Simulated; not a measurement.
## Single-point calculation, with input and output: TaC$_{47}$ (charge +1) (part 1 of 2)

- system: TaC$_{47}$ (defect cell, 48 atoms in the cell, total charge +1)
- method: DFT PBE, scalar-relativistic, plane waves, PAW, spin-polarised

The structure derives from an entry of the Crystallography Open Database.

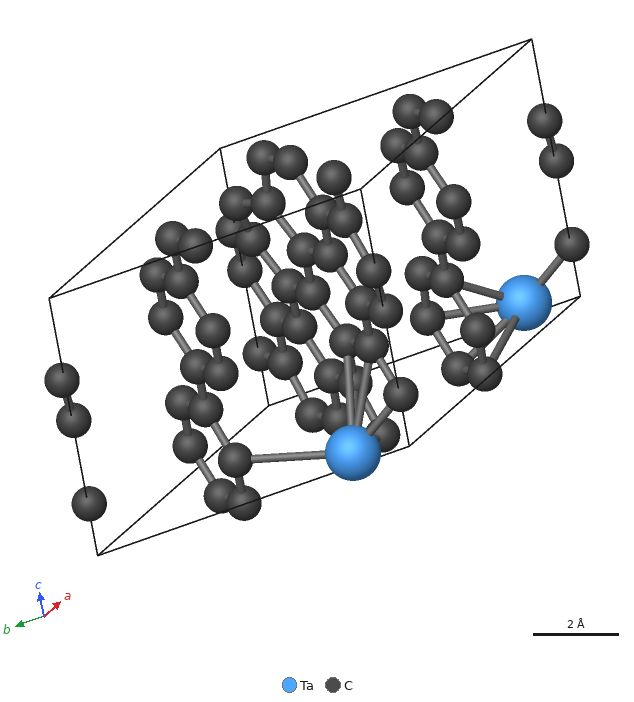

Fig. 1: The structure (ball-and-stick view of the cell of the calculation, seen at an oblique angle). An atom can appear more than once, as a periodic image.

## Input file
```yaml
crystal:
  lattice:
    - [3.705, -2.139083, -6.79]
    - [3.705, -2.139083, 6.79]
    - [-7.41, -4.278165, 0.0]
  atoms:
    - { symbol: Ta, position: [-0.0281333255, 0.1562897568, 0.057136534], spin: 0.2 }
    - { symbol: C, position: [0.5314637337, 0.5154429094, 0.0121449957] }
    - { symbol: C, position: [0.6794765154, 0.6946791781, 0.8431608674] }
    - { symbol: C, position: [0.1992162785, 0.1850012648, 0.8407608961] }
    - { symbol: C, position: [0.3655253878, 0.3484269071, 0.6789334698] }
    - { symbol: C, position: [0.8449535045, 0.8607404223, 0.6774215219] }
    - { symbol: C, position: [0.0304420097, 0.0131895198, 0.513874185] }
    - { symbol: C, position: [0.5241201497, 0.5178889972, 0.5113446888] }
    - { symbol: C, position: [0.6972992562, 0.680318695, 0.3473851874] }
    - { symbol: C, position: [0.2000827759, 0.1774733975, 0.3498170867] }
    - { symbol: C, position: [0.3697579009, 0.3494196194, 0.178838317] }
    - { symbol: C, position: [0.8591119169, 0.8415792932, 0.1821492583] }
    - { symbol: C, position: [0.7143399146, 0.2355433301, -0.0148905062] }
    - { symbol: C, position: [0.2245685298, 0.7284533118, -0.01390195] }
    - { symbol: C, position: [0.3893715916, 0.8948413845, 0.8190428604] }
    - { symbol: C, position: [0.8896699781, 0.3970570492, 0.8186780972] }
    - { symbol: C, position: [0.0592673903, 0.5605289689, 0.6530911338] }
    - { symbol: C, position: [0.5567456991, 0.0611914168, 0.6518719995] }
    - { symbol: C, position: [0.7258375456, 0.2268017302, 0.4863423675] }
    - { symbol: C, position: [0.2260132148, 0.7275562602, 0.4866049989] }
    - { symbol: C, position: [0.3932775381, 0.8930889486, 0.3196976662] }
    - { symbol: C, position: [0.8898294084, 0.3966177554, 0.3210790743] }
    - { symbol: C, position: [0.0569592525, 0.5651363025, 0.1531248897] }
    - { symbol: C, position: [0.555883033, 0.0617689882, 0.1532821352] }
    - { symbol: C, position: [0.2060911862, 0.1975140785, 0.0081527757], spin: 0.2 }
    - { symbol: C, position: [0.6886896637, 0.6862217762, 0.0115808021] }
    - { symbol: C, position: [0.8201057605, 0.8733547209, 0.8371956645], spin: 0.2 }
    - { symbol: C, position: [0.3673193642, 0.3481327005, 0.8434509904] }
    - { symbol: C, position: [0.5246309228, 0.5190471717, 0.6774871055] }
    - { symbol: C, position: [1.0219797642, 0.0206690549, 0.6777822371] }
    - { symbol: C, position: [0.200684054, 0.1790322629, 0.516168098] }
    - { symbol: C, position: [0.6898530582, 0.6848524995, 0.5122418368] }
    - { symbol: C, position: [0.8635370159, 0.8426887093, 0.3481161652] }
    - { symbol: C, position: [0.3625037755, 0.3458683614, 0.3445352339] }
    - { symbol: C, position: [0.5361170043, 0.5155406182, 0.1800990852] }
    - { symbol: C, position: [1.0247724812, 0.0107682832, 0.1916903327], spin: 0.2 }
    - { symbol: C, position: [0.5527002273, 0.0632715037, -0.0141961807] }
    - { symbol: C, position: [0.0569600862, 0.5639506114, -0.0144229357] }
    - { symbol: C, position: [0.2248090458, 0.7277312499, 0.8193788207] }
    - { symbol: C, position: [0.7205048011, 0.2312213081, 0.8179025346] }
    - { symbol: C, position: [0.8920066652, 0.3942855207, 0.6526997007] }
    - { symbol: C, position: [0.390879103, 0.8944243004, 0.6524457036] }
    - { symbol: C, position: [0.5593502441, 0.0596207613, 0.4860334606] }
    - { symbol: C, position: [0.0592336074, 0.5609201561, 0.4869559798] }
    - { symbol: C, position: [0.2264521413, 0.7278451671, 0.3199544736] }
    - { symbol: C, position: [0.7238393695, 0.2279210336, 0.320282646] }
    - { symbol: C, position: [0.884577374, 0.4028590073, 0.1537491197] }
    - { symbol: C, position: [0.3916542215, 0.8942103065, 0.1529130869] }
magnetization:
  spin_polarized: true
total_charge: 1
basis:
  ecutwfc: 420
  fft_grid_basis: typed
kpoints:
  mp_grid: { grid: [2, 2, 2] }
hamiltonian:
  xc: pbe
  pseudopotentials: { kind: paw }
scf:
  occupations: { method: gaussian, width: 0.05 }
output:
  forces: true
  stress: false
  eigenvalues: true
  bader: true
  write_density: true
  volumetric_format: npy
  populations: true
```

Launched with:
```bash
dft run input.yaml --threads 4 --pin off --max-ram 10240MiB --backend cpu --events-out ev --progress --plain --runs-dir out
```

## Output
```
Engine: dft, x86_64-unknown-linux-gnu
Pseudopotentials: kind: paw
Pseudopotential: Ta, paw, valence charge 13, recommended cutoff 420 eV (normal), Ta.paw
Pseudopotential: C, paw, valence charge 4, recommended cutoff 420 eV (normal), C.paw
Functional definition: PBE
  parameter kappa = 0.804
  parameter beta = 0.06672455060314922
  exchange = pbe_x(kappa = kappa, mu = beta*pi^2/3)
  correlation = pbe_c(beta = beta)
Crystal: 48 atoms, lattice volume = 430.502 Å³
Basis set: ecut = 420 eV, 8441 PW (Γ), exchange–correlation on 108×108×120 points (8 copies of the dense FFT grid, shifted against one another)
Bands: 149, of which v1, the nominal top of the filled ones, is band 100 counted from 1 (99 counted from 0)
Symmetry: 1 space group operations
Space group: P1 (ITA 1), of the structure as read, at distance tolerance 7.6e-5 Å
Magnetic group: BNS 1.1 (UNI 1), of the structure as read, at distance tolerance 7.6e-5 Å
k-points: 8
Non-local potential: Ta, projectors of the file, l = 0: 3, l = 1: 2, l = 2: 2, l = 3: 1
Non-local potential: C, projectors of the file, l = 0: 2, l = 1: 2, l = 2: 1
PAW form: soft (Blöchl's): semilocal exchange-correlation on the pseudo side does not see the compensation charge
PAW one-centre angular grid: Ta, 590 points (default); XC on 64 Gauss nodes
PAW one-centre angular grid: C, 110 points (default); XC on 64 Gauss nodes
Initial density: superposition of atomic densities (chi_scale 0.1, normalization cell, long waves kept (reshape's long-wave potential 0.22 eV rms))
Starting moments: Σ|m| = 0.8 μB on 4 of 48 sites
Initial wavefunctions: pseudopotential atomic-orbital guess
Functional: x = pbe(κ = 0.804, μ = 0.2195149727645171), c = pbe(β = 0.06672455060314922)
SCF iter   1: F=—  HF=-21729.440177 eV  |F-HF|=—  |Δ(HF+E_count)|=         —  Δρ=6.56e-2 (↑6.45e-2 ↓6.56e-2)  dr2=6.78e1  dr2_m=4.33e-2  M=0.008 μB ∫|m|=0.085 μB  β_m=0.30  ethr=3.10e-3  ⟨swp⟩=6.2  Hψ=10822  notcnv=0  defer=426
Mixer restart at iter 1: flushing history
preconditioner: auto → Resta (q_TF=auto, 2.401 Å⁻¹)  ε∞=3.6  [insulator: Δε(μ)=0.080 eV  Ē_g=15.516 eV  σ=0.050 eV  W_gap=0.74  n_scr=94 (ndim 8)  ℏωp=24.8 eV  f_vac=0.000  D(μ)=3.54/eV (n_scr^D=12)  ε∞_Penn≈3.6]
spin=Collinear: Resta preconditioning applied to the charge; magnetization (m = ρ↑ − ρ↓) channel mixes plain (no charge-response kernel on spin).
SCF iter   2: F=—  HF=-21726.953981 eV  |F-HF|=—  |Δ(HF+E_count)|=    2.49e0  Δρ=4.62e-2 (↑4.53e-2 ↓4.62e-2)  dr2=3.49e1  dr2_m=2.16e-2  M=0.005 μB ∫|m|=0.073 μB  β_m=0.65  ethr=3.10e-3  ⟨swp⟩=3.1  Hψ=4443  notcnv=0  defer=656
SCF iter   3: F=—  HF=-21727.223443 eV  |F-HF|=—  |Δ(HF+E_count)|=   2.69e-1  Δρ=5.21e-3 (↑5.21e-3 ↓5.21e-3)  dr2=5.72e-1  dr2_m=1.07e-4  M=-0.001 μB ∫|m|=0.048 μB  β_m=0.71  ethr=3.10e-3  ⟨swp⟩=3.0  Hψ=4220  notcnv=0  defer=656
SCF iter   4: F=—  HF=-21727.259708 eV  |F-HF|=—  |Δ(HF+E_count)|=   3.63e-2  Δρ=2.59e-3 (↑2.59e-3 ↓2.53e-3)  dr2=1.07e-1  dr2_m=3.72e-5  M=-0.001 μB ∫|m|=0.012 μB  β_m=0.78  ethr=2.86e-4  ⟨swp⟩=3.4  Hψ=3989  notcnv=0  defer=674
SCF iter   5: F=—  HF=-21727.307220 eV  |F-HF|=—  |Δ(HF+E_count)|=   4.75e-2  Δρ=9.15e-4 (↑9.15e-4 ↓8.92e-4)  dr2=1.77e-2  dr2_m=4.93e-6  M=-0.001 μB ∫|m|=0.006 μB  β_m=0.81  ethr=5.37e-5  ⟨swp⟩=2.0  Hψ=3708  notcnv=0  defer=674
SCF iter   6: F=—  HF=-21727.315756 eV  |F-HF|=—  |Δ(HF+E_count)|=   8.54e-3  Δρ=2.79e-4 (↑2.78e-4 ↓2.79e-4)  dr2=1.43e-3  dr2_m=1.92e-7  M=-0.000 μB ∫|m|=0.002 μB  β_m=0.88  ethr=8.87e-6  ⟨swp⟩=2.0  Hψ=3885  notcnv=0  defer=674
SCF iter   7: F=—  HF=-21727.317030 eV  |F-HF|=—  |Δ(HF+E_count)|=   1.27e-3  Δρ=1.29e-4 (↑1.29e-4 ↓1.27e-4)  dr2=3.81e-4  dr2_m=3.01e-8  M=-0.000 μB ∫|m|=0.001 μB  β_m=0.83  ethr=7.15e-7  ⟨swp⟩=2.0  Hψ=3918  notcnv=0  defer=674
SCF iter   8: F=—  HF=-21727.317105 eV  |F-HF|=—  |Δ(HF+E_count)|=   7.57e-5  Δρ=3.49e-5 (↑3.42e-5 ↓3.49e-5)  dr2=2.59e-5  dr2_m=9.67e-9  M=-0.000 μB ∫|m|=0.001 μB  β_m=0.82  ethr=1.91e-7  ⟨swp⟩=2.2  Hψ=3595  notcnv=0  defer=674
SCF iter   9: F=—  HF=-21727.317117 eV  |F-HF|=—  |Δ(HF+E_count)|=   1.16e-5  Δρ=1.25e-5 (↑1.23e-5 ↓1.25e-5)  dr2=2.73e-6  dr2_m=3.20e-9  M=-0.000 μB ∫|m|=0.000 μB  β_m=0.79  ethr=1.30e-8  ⟨swp⟩=2.0  Hψ=3911  notcnv=0  defer=674
SCF iter  10: F=—  HF=-21727.317118 eV  |F-HF|=—  |Δ(HF+E_count)|=   1.14e-6  Δρ=4.42e-6 (↑4.42e-6 ↓4.42e-6)  dr2=3.05e-7  dr2_m=1.34e-9  M=-0.000 μB ∫|m|=0.000 μB  β_m=0.83  ethr=1.36e-9  ⟨swp⟩=2.0  Hψ=3920  notcnv=0  defer=674
SCF iter  11: F=—  HF=-21727.317118 eV  |F-HF|=—  |Δ(HF+E_count)|=   2.61e-7  Δρ=1.72e-6 (↑1.55e-6 ↓1.72e-6)  dr2=6.43e-8  dr2_m=4.17e-10  M=-0.000 μB ∫|m|=0.000 μB  β_m=0.79  ethr=5.00e-11  ⟨swp⟩=20.8  Hψ=20230  notcnv=0
SCF iter  12: F=-21727.317118 eV  HF=-21727.317118 eV  |F-HF|=6.84e-10  |Δ(HF+E_count)|=   1.97e-8  Δρ=5.49e-7 (↑5.49e-7 ↓4.93e-7)  dr2=6.06e-9  dr2_m=1.60e-10  M=-0.000 μB ∫|m|=0.000 μB  ethr=3.21e-11  ⟨swp⟩=3.0  Hψ=5536  notcnv=0
SCF 1 converged in 12 iterations: F = -21727.317118 eV  dr2 = 6.06e-9
  greatest PAW one-centre occupation: 1.000 electrons in one spin orbital (limit 2), on the Ta atom at site 0 (counted from 0), in its partial waves of l = 0
```

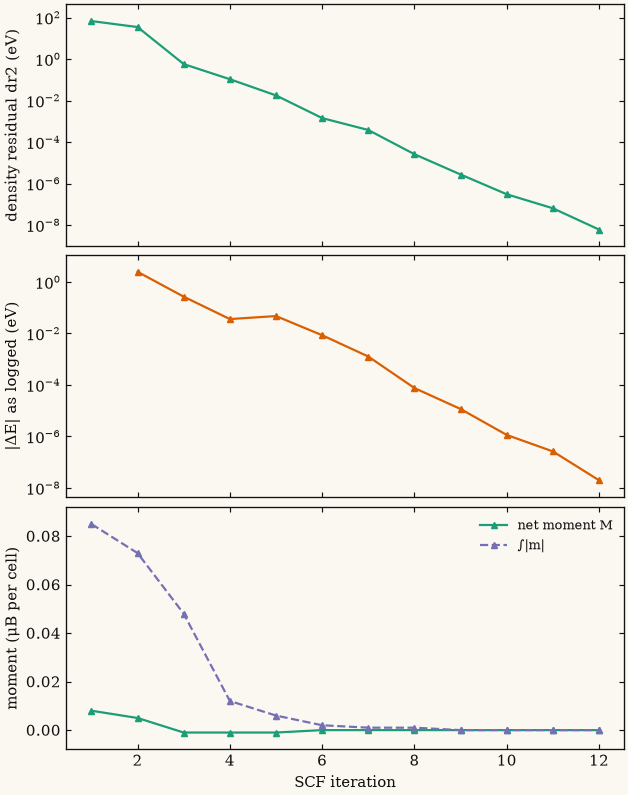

Fig. 2: Convergence of the self-consistent field: density residual dr2, size of the energy change and magnetic moment against the SCF iteration. The residual falls at every step. The net moment stays at 0.0 μB per cell, and ∫|m| falls to zero.

```
WARN: the starting moments were not kept: the SCF closed with an absolute magnetisation of 1.0e-4 μB, where they sum to 0.8 μB in size (4 sites). That is at most 0.1 of that sum. Measured as dr2_m measures the in/out step, that magnetisation stands 2.9e-10 eV from none, at or under the dr2_threshold of 1.0e-7 eV: it is no larger than a step whose dr2_m would equal this threshold. The system may hold no moment; this SCF shows only that its start led to no more than that. To try another start: raise the starting moments (crystal.atoms[].spin, magnetization.per_species, magnetization.initial_magnetization, or on a non-collinear deck that types none of these the spinor_matrix: blocks that start its atoms; where the total moment is fixed, keep their sum and leave initial_magnetization as it is; typed ones take the place of any that the run laid by itself, positive ones on a crystal's lanthanoids without a Hubbard term where scf.initial_density.shell_occupations: [] is typed) or, if the notice of its spin-set hold's release reads "site moments contracting" or "site moments show no strong build", lengthen the hold (scf.mixing.spin_hold: { on: { confirm: 4 } }). Each may lead to a state that holds a moment. A second SCF, from the converged charge density, with the starting moments and any scf.initial_density.shell_occupations laid on it anew, would have followed, and was not run: the deck does not ask for one (magnetization.retry_lost_moments is false, the default). To let it run, set magnetization.retry_lost_moments: true and run the deck again, where that key's refused combinations let it; where memory then withholds it, that run's warning says so.
SCF converged after 12 iterations
Magnetization: -0.0000 μB (100.0000 up, 100.0000 down)
Absolute magnetization: 0.0001 μB (∫|ρ↑−ρ↓|, with the PAW one-centre terms)
Spin contamination: 0.0000 ħ² per cell (⟨S²⟩ above its minimum at these occupations)
Per-site moments (μB) at R_I (Å): [(-3.871098065094358e-7, 0.7992179771725693), (-1.501445624360091e-6, 0.5810837175320803), (-2.072136782152273e-6, 0.5841102859997513), (-1.7794203197526993e-6, 0.5746818549646903), (-2.062725959152975e-6, 0.5793730586643825), (-2.089747493389162e-6, 0.584513979596495), (-1.5235584858903828e-6, 0.5810983114562496), (-1.626829033214675e-6, 0.5849331452318041), (-2.0273866837600943e-6, 0.578724099813213), (-1.5246294022424707e-6, 0.5826694237672746), (-1.5052251880240772e-6, 0.5819406742200268), (-1.7466544184913373e-6, 0.5749111881369425), (8.096737895474542e-8, 0.5912476539713251), (1.5227070405818485e-7, 0.5852383349409893), (2.447973818944231e-7, 0.5859543781532751), (2.9648712886555426e-7, 0.5856099881328168), (4.592369823514896e-7, 0.5866885969162688), (2.819910556326703e-7, 0.5863559026818836), (1.5774837232785892e-7, 0.5853967061972549), (2.9086061397771197e-7, 0.5854057413012197), (4.3356935774539623e-7, 0.5864873185929652), (4.871881986375282e-7, 0.5873648191922468), (5.239584493402242e-7, 0.5878481824404308), (3.9875590472230313e-7, 0.5849439318054489), (1.1506291486575293e-6, 0.5746818549646903), (1.7432999719191494e-6, 0.5810837175320803), (1.3382444362994024e-6, 0.5841102859997513), (1.6788206977726602e-6, 0.5793730586643825), (1.979247727795675e-6, 0.5849331452318041), (1.7450517952227387e-6, 0.5810983114562496), (1.9439698362595747e-6, 0.5824510842163003), (2.003112565872912e-6, 0.5854085006305245), (1.6681446248272294e-6, 0.578724099813213), (1.447032664866706e-6, 0.5894884232968849), (1.8647080356765292e-6, 0.5830707488778558), (1.1128208718273485e-6, 0.5749111881369425), (-3.2031658992135597e-7, 0.5872048492111325), (-4.107454111138589e-7, 0.5852383349409893), (-4.346598253822877e-7, 0.5859543781532751), (-2.3693672650277113e-7, 0.5877956095240152), (-3.305845146707401e-7, 0.5856099881328168), (-2.836440056494069e-7, 0.5854057413012197), (-4.5068608628366155e-7, 0.5863559026818836), (-6.246457143906443e-7, 0.5866885969162688), (-5.702307618591545e-7, 0.5864873185929652), (-4.486494885342206e-7, 0.5853967061972549), (-2.7756222547435166e-7, 0.5923389739691127), (-3.2446067087647997e-7, 0.5849439318054489)]
Free energy (F): -21727.317118 eV
Harris-Foulkes:  -21727.317118 eV  (|F-HF|=6.84e-10)
Internal energy: -21727.314162 eV  (E = F + TS)
E sigma→0 (E₀):  -21727.315640 eV
Entropy (-TS):   -0.002956 eV (-0.062 meV/atom)
Fermi energy:    7.418424 eV
--- Per-component energies (eV) ---
  E_band       = -558.743403
  E_kinetic    = 4629.041594
  E_local      = -8211.212269  (includes V_loc(G=0)·N_el)
  E_nonlocal   = 1299.533025
  E_hartree    = 2571.913948
  E_xc         = -2466.992998
  E_vxc        = -2987.749292  (∫ρ·V_xc dr)
  E_paw        = -13065.456850  (= ΣΔE_a)
  E_vpaw       = -432.184505  (= ΣTr[D̂ρ^β])
  E_aug_tail   = 0.000489  (compensation charges beyond the density's cutoff)
  E_ewald      = -6484.141103
  E_smearing   = -0.002956  (= −TS)
  E_closure    = 0.000000  (closes the sum)
  E_deformation_potential = 14.498470  (in the stress; not in F)
  Σ components = -21727.317118   (vs F -21727.317118, Δ=0.00e0)
```

Cost: the run behind this (48 atoms in its input) needed 3.9 min (wall time) on 4 threads of Intel Xeon Platinum 8488C (Sapphire Rapids), with a peak memory of 2.1 GiB. The host was shared with other jobs. The program was a development build.
